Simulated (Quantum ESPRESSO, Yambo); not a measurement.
# Excitons of CaF2 (Fluorite): kernels and approximations, part 3 of 3

Wanted: excitons and ε₂ of CaF2 (Fluorite), with cost.

Quantum ESPRESSO 7.5 and Yambo 5.3.0; PBE and many-body steps on it, plane waves. Known limits of the many-body steps: not at the basis limit; bindings not settled in the k mesh.

So far. Step 9 (Finite momentum (q 3)): The lowest state lies at 9.660 eV.

## (12) Empty states on the mesh, 8×8×8 mesh, 54 bands

This step: Quantum ESPRESSO 7.5; DFT, PBE, plane waves, norm-conserving pseudopotentials.

The input, pw.in:

```
&control
  calculation = 'nscf'
  prefix = 'x'
  outdir = 'o'
  pseudo_dir = 'pseudo'
/
&system
  ibrav = 0
  nat = 3
  ntyp = 2
  ecutwfc = 72.0
  nbnd = 54
  force_symmorphic = .true.
/
&electrons
  conv_thr = 1e-9
  electron_maxstep = 80
  diago_full_acc = .true.
  diago_thr_init = 5e-6
/
ATOMIC_SPECIES
  Ca 40.078 Ca.upf
  F 18.998 F.upf
CELL_PARAMETERS angstrom
  0.0000000000 2.7310000000 2.7310000000
  2.7310000000 0.0000000000 2.7310000000
  2.7310000000 2.7310000000 -0.0000000000
ATOMIC_POSITIONS crystal
  Ca 0.0000000000 0.0000000000 0.0000000000
  F 0.2500000000 0.2500000000 0.2500000000
  F 0.7500000000 0.7500000000 0.7500000000
K_POINTS automatic
  8 8 8 0 0 0
```

The run is started by

```
$ OMP_NUM_THREADS=1 mpirun -n 4 pw.x -nk 4 -in pw.in > pw.out
```

What it wrote:

```text
[banner, memory and clock lines left out]
Program PWSCF v.7.5 starts

     Atomic positions and unit cell read from directory:
     o/x.save/

     Message from routine setup:
     using ibrav=0 with symmetry is DISCOURAGED, use correct ibrav instead

     G-vector sticks info

     bravais-lattice index     =            0
     lattice parameter (alat)  =       7.2985  a.u.
     unit-cell volume          =     274.9107 (a.u.)^3
     number of atoms/cell      =            3
     number of atomic types    =            2
     number of electrons       =        24.00
[...]
k = 0.0884 0.0884-0.0884 (  2809 PWs)   bands (ev):

[...]
52.9298  53.6217  53.6217  55.4281  57.8709  57.8709

          k = 0.1768 0.1768-0.1768 (  2842 PWs)   bands (ev):

[...]
38.0474  39.8029  42.2824  42.6945  42.6945  44.5618  44.5618  45.6295
    48.1794  48.3136  48.3136  48.5401  48.5401  48.9645  50.6566  53.6494
    53.6494  53.9471  53.9471  54.6081  58.4968  60.3791

          k = 0.2652 0.2652-0.2652 (  2839 PWs)   bands (ev):

     [... further k-points ...]

     highest occupied, lowest unoccupied level (ev):     3.3957   10.7279

     XML data file, pseudopotentials, collected wavefunctions
```

Wall time 7.3 s (4 MPI ranks of Arm Neoverse V2, shared host); peak memory 0.22 GiB.

Numbers from this step:

| Item | Value |
| --- | --- |
| gap | 7.332 eV |
| k of the valence top | 0, -0.5, -0.5 |
| k of the conduction bottom | 0, 0, 0 |
| least direct gap | 7.585 eV |
| k points computed | 29 |
| lowest point of the top converged band, above the valence top | 51.8278 eV |

On this mesh the gap is 7.332 eV.

## (13) Conversion and set-up

This step: Yambo 5.3.0; conversion and set-up on PBE, plane waves, norm-conserving pseudopotentials.

The run is started by

```
$ (cd o/x.save; p2y > p2y.log; mv SAVE ../..); yambo > setup.log
```

What it wrote:

```text
 Yambo, version 5.3.0

 [02] CORE Variables Setup
 =========================

  [02.01] Unit cells
  ==================

  Cell kind             :  FCC
  Atoms in the cell     :  Ca  F
  number of Ca atoms    :  1
  number of F  atoms    :  2

  List of atomic masses
  Mass of Ca    :  40.07800
  Mass of F     :  18.99800

  List of atomic coordinates    : [cc]
  Ca1       :  0.000000  0.000000  0.000000  order 1
  F1       :  2.580421  2.580421  2.580421  order 2
  F2       :  7.741263  7.741263  7.741263  order 3

  Alat factors          :  5.160842  5.160842  5.160842 [a.u.]
[...]
Q [ 1]         [rlu]:  0.000000  0.000000  0.000000
 Q [ 2]         [rlu]:  0.22866E-17  0.22866E-17  0.12500
 Q [ 3]         [rlu]:  0.45732E-17  0.45732E-17  0.25000
[...]
Q [ 8]         [rlu]:  0.45732E-17  0.12500      0.37500
 Q [ 9]         [rlu]: -0.10493E-16  0.12500      0.50000
 Q [10]         [rlu]: -0.91463E-17  0.12500     -0.37500
     [... 17 further rows ...]
 Q [28]         [rlu]:  0.125000 -0.500000 -0.375000
 Q [29]         [rlu]:  0.250000 -0.500000 -0.250000

  [03.01] X indexes
  =================

   [03.01.01] Sigma indexes
   ========================

 [06] Game Over & Game summary
```

## (14) k mesh (8×8×8)

This step: Bethe-Salpeter equation on PBE with a scissors shift, plane waves, norm-conserving pseudopotentials.

The input, bse11.in:

```
optics
bss
bse
em1s
dipoles
rim_cut
RandQpts= 1000000
RandGvec= 1 RL
Chimod= "HARTREE"
BSKmod= "SEX"
BSEmod= "resonant"
BSSmod= "h"
BSENGexx= 30 Ry
BSENGBlk= 4 Ry
% BSEQptR
 1 | 1 |
%
% BSEBands
 9 | 16 |
%
% BEnRange
 0 | 15 | eV
%
% BDmRange
 0.1 | 0.1 | eV
%
BEnSteps= 151
% BLongDir
 1 | 0 | 0 |
%
% BndsRnXs
 1 | 54 |
%
NGsBlkXs= 4 Ry
% LongDrXs
 1 | 1 | 1 |
%
% KfnQP_E
 3.089 | 1.0 | 1.0 |
%
BSHayTrs= -0.02
```

The run is started by

```
$ OMP_NUM_THREADS=1 mpirun -n 4 yambo -F bse11.in -J bse11 -C bse11 > bse11.log
```

What it wrote:

```text
 Yambo, version 5.3.0

 [02] CORE Variables Setup
 =========================

  [... cell, symmetries and grids as in the set-up ...]

  [02.05] Energies & Occupations
  ==============================

  [X] === General ===
  [X] Electronic Temperature                        :  0.000000  0.000000 [eV K]
  [X] Bosonic    Temperature                        :  0.000000  0.000000 [eV K]
  [X] Finite Temperature mode                       : no
  [X] El. density                                   :  0.58914E+24 [cm-3]
[...]
[BSE] WF phases found       :  77.53233 [o/o]

   [08.01.06] BSE solver(s) @q1
   ============================

   [08.01.07] Haydock Solver in the optics basis @q1 using the hermitian scheme
   ============================================================================

   Accuracy (requested)      : -0.020000 [o/o]

   [WARNING] [EPS_extend] Possible inaccuracy in the EPS prolungation

   [WARNING] [EPS_extend] Possible inaccuracy in the EPS prolungation

   [WARNING] [EPS_extend] Possible inaccuracy in the EPS prolungation

   [WARNING] [EPS_extend] Possible inaccuracy in the EPS prolungation
   Iterations                :   42

 [11] Game Over & Game summary
```

This step gave:

* transitions in the window: 8192
* direct gap of the transition levels: 10.67 eV

The window of bands is narrower than in the first exciton run, so this row is not like for like with it.

The program warns that the window of bands cuts a degenerate level, which breaks the symmetry of states and spectrum.

## (15) The runs together

```csv
run,mesh,transitions,broadening (eV),direct gap (eV),lowest state (eV),binding (eV),mesh cell's term (eV),tallest peak (eV),height
excitons,6×6×6,5400,0.1,10.674,9.414,1.260,0.901,10.20,7.99
triplet (no exchange term),6×6×6,1944,0.1,10.674,9.383,1.291,0.901,-,-
beyond Tamm-Dancoff,6×6×6,1944,0.1,10.674,9.484,1.190,0.901,9.60,3.11
finite momentum (q 2),6×6×6,1944,0.1,-,9.548,-,-,9.80,2.85
finite momentum (q 3),6×6×6,1944,0.1,-,9.660,-,-,10.10,2.28
RPA with local fields (no direct term),6×6×6,5400,0.1,10.674,-,-,-,13.10,4.53
k mesh (8×8×8),8×8×8,8192,0.1,10.674,-,-,-,10.60,5.74
```

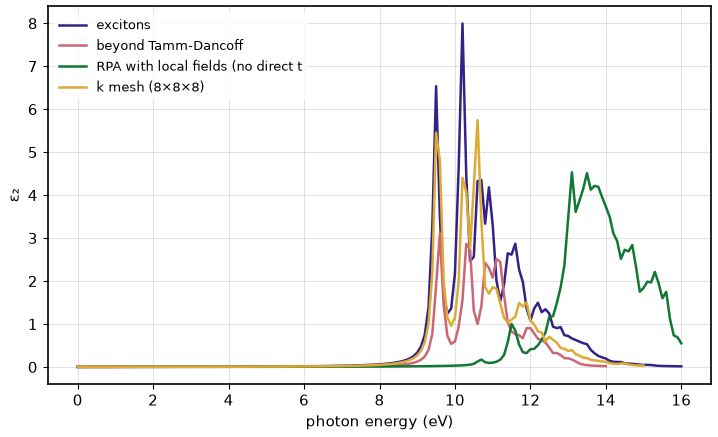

The spectra of the runs.

## (16) What came out

```yaml
excitons: lowest state 9.414 eV (not settled in the k mesh)
triplet_no_exchange_term: lowest state 9.383 eV (not settled in the k mesh)
beyond_tamm_dancoff: lowest state 9.484 eV (not settled in the k mesh)
finite_momentum_q_2: lowest state 9.548 eV (not settled in the k mesh)
finite_momentum_q_3: lowest state 9.660 eV (not settled in the k mesh)
rpa_with_local_fields_no_direct_term: tallest peak 13.1 eV
k_mesh_8x8x8: tallest peak 10.6 eV
```

What this shows: On the 6×6×6 mesh the lowest exciton lies at 9.414 eV, 1.260 eV below the direct gap; one cell of the mesh carries a screened Coulomb term of 0.90 eV, so this binding is not shown settled. That state is dark or weak; the first strong one lies at 9.502 eV. Bindings below are those of the lowest state. Triplet (no exchange term), against «excitons (6×6×6)»: the lowest state moves by −0.031 eV (keys changed: BSEBands, BSENGexx, BEnRange, BEnSteps and the band window). Triplets are dark. Beyond Tamm-Dancoff, against «excitons (6×6×6)»: the lowest state moves by +0.070 eV (keys changed: BSEBands, BSEmod, BEnRange, BEnSteps and the band window). Finite momentum (q 2), against «excitons (6×6×6)»: the lowest state moves by +0.134 eV (keys changed: BSEBands, BSEQptR, BEnRange, BEnSteps and the band window). Finite momentum (q 3), against «excitons (6×6×6)»: the lowest state moves by +0.246 eV (keys changed: BSEBands, BSEQptR, BEnRange, BEnSteps and the band window). RPA with local fields (no direct term), against «excitons (6×6×6)»: the tallest peak goes from 10.20 eV to 13.10 eV (keys changed: BSKmod, BSSmod and BSHayTrs). k mesh (8×8×8), against «excitons (6×6×6)»: the tallest peak goes from 10.20 eV to 10.60 eV (keys changed: BndsRnXs, NGsBlkXs, BSEBands, BSENGBlk, BSSmod, BEnRange, BEnSteps, BSHayTrs, the mesh and the band window). A rigid shift treats all transitions alike. In the G0W0 table the openings from the upper filled bands to the empty bands at the same k run from +3.09 to +5.19 eV (median +4.77), where the shift is +3.09 eV, so peaks stand off by such differences. Lines within a few meV of each other can be one level split by numerical noise, or distinct levels. Screening is static and electronic alone, and only transitions inside the band window count.

[Paths, hosts, dates, memory and timing lines, banners, echoed tables and standing remarks are left out of the program output.]

[Logs are printed without paths, hosts, clocks, repeated set-up lines and the standing remarks that a program may print on its own settings, such as how far it seeks lower states.]

[Runs of the session that timed out or met a known fault of the program may be left out.]

[Hosts, paths, dates, database ids (printed as entryN), source tags and the programs' standing remarks are cut or masked in the printed files.]
